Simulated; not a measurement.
# B2H4O2: single-point calculation

- system: B2H4O2
- method: RKS wB97M-V/def2-TZVPP

The geometry is a minimum found at another level. The geometry comes from this level: PBE0-D4/def2-TZVP.

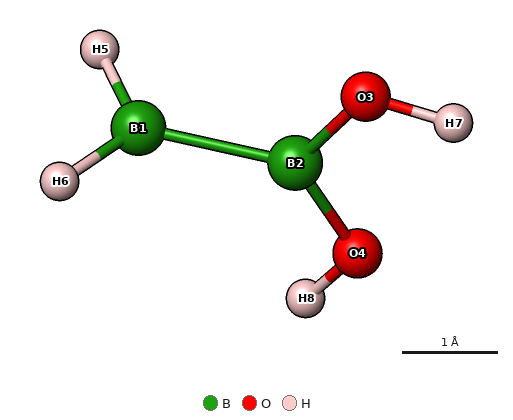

*The structure as given in the input (ball-and-stick view, seen at a tilt; atoms are numbered from 1 in the order of the input).*

Bond lengths as drawn: B–B 1.69 Å, B–H 1.20 Å, B–O 1.36 to 1.37 Å and H–O 0.96 Å.

The input
```yaml
crystal:
  periodic: [false, false, false]
  atoms:
    - {symbol: B, position_ang: [-0.665066, 1.132142, 0.151939]}
    - {symbol: B, position_ang: [0.291030, -0.249924, -0.067671]}
    - {symbol: O, position_ang: [1.605581, -0.078169, -0.380309]}
    - {symbol: O, position_ang: [-0.155375, -1.543584, 0.044866]}
    - {symbol: H, position_ang: [-1.266073, 1.639232, -0.752457]}
    - {symbol: H, position_ang: [-0.793630, 1.651907, 1.224118]}
    - {symbol: H, position_ang: [2.066860, -0.917770, -0.485611]}
    - {symbol: H, position_ang: [-1.083328, -1.633835, 0.265124]}
basis:
  gaussian: {orbitals: def2-TZVPP}
hamiltonian: {xc: {name: wB97M-V}}
```

Run as:
```bash
dft run in.yaml --threads 2 --pin off --events-out ev --progress --plain --max-ram 4352MiB
```

What the program printed
```
Functional definition: wB97M-V
  name "wB97M-V"
  cite "Mardirossian & Head-Gordon, J. Chem. Phys. 144, 214110 (2016) doi:10.1063/1.4952647"
  cite "Becke, J. Chem. Phys. 107, 8554 (1997) doi:10.1063/1.475007"
  cite "Vydrov & Van Voorhis, J. Chem. Phys. 133, 244103 (2010) doi:10.1063/1.3521275"
  # Of w^i u^j: cxij and so on, Table III.
  parameter omega = 0.3/bohr
  parameter cx = 0.15
  parameter cx01 = 1.007
  parameter cx10 = 0.259
  parameter css00 = 0.443
  parameter css04 = -1.437
  parameter css10 = -4.535
  parameter css20 = -3.390
  parameter css43 = 4.278
  parameter cos00 = 1.000
  parameter cos10 = 1.358
  parameter cos20 = 2.924
  parameter cos21 = -8.812
  parameter cos60 = -1.390
  parameter cos61 = 9.142
  parameter b = 6.0
  parameter c = 0.01
  gx(w, u) = 1 - cx + cx01*u + cx10*w
  gss(w, u) = css00 + css04*u^4 + css10*w + css20*w^2 + css43*w^4*u^3
  gos(w, u) = cos00 + cos10*w + (cos20 + cos21*u)*w^2 + (cos60 + cos61*u)*w^6
  exchange = spin_sum(e_x_unif_sr(omega)*gx(b97_w, b97_u_x)) + cx*exact_x_sr(omega) + exact_x_lr(omega)
  correlation = spin_sum(e_c_pw_mod_same_spin*gss(b97_w, b97_u_same))
      + integral(e_c_pw_mod_opposite_spin*gos(b97_w_opposite, b97_u_opposite)) + vv10(b, c)
876 factors; their error is unknown
230 factors; integrals over basis functions are off by at most 1.2e-5 eV
mean field evaluation 1: about -5508.2122 eV, gradient 5.8e1 eV
mean field evaluation 2: about -5508.0590 eV, gradient 6.2e1 eV
mean field evaluation 4: about -5513.8256 eV, gradient 1.0e0 eV
mean field evaluation 8: about -5513.8327 eV, gradient 3.5e-2 eV
mean field evaluation 16: about -5513.8300 eV, gradient 3.5e-5 eV
mean field -5513.82996569 eV, -202.6295138311 hartree, gradient 3.5e-5 eV, S^2 0.000000; 0 other end points of the search recorded, 0 dependent functions left out
reference -5513.83001705 eV, -202.6295157184 hartree; 15, 15 occupied and 165, 165 virtual orbitals, 876 factors
Total energy: -5513.83001705 eV, -202.6295157184 hartree
```

Summary

| quantity | value |
| --- | --- |
| outcome | converged |
| total energy | −5513.8300 eV |
| SCF solution under orbital rotations | stable |
| hardware | 2 threads of Arm Neoverse V1, 23 GiB of memory available, shared host |
| wall time | 8.5 s (CPU time 15 s) |
| peak memory | 0.4 GiB |
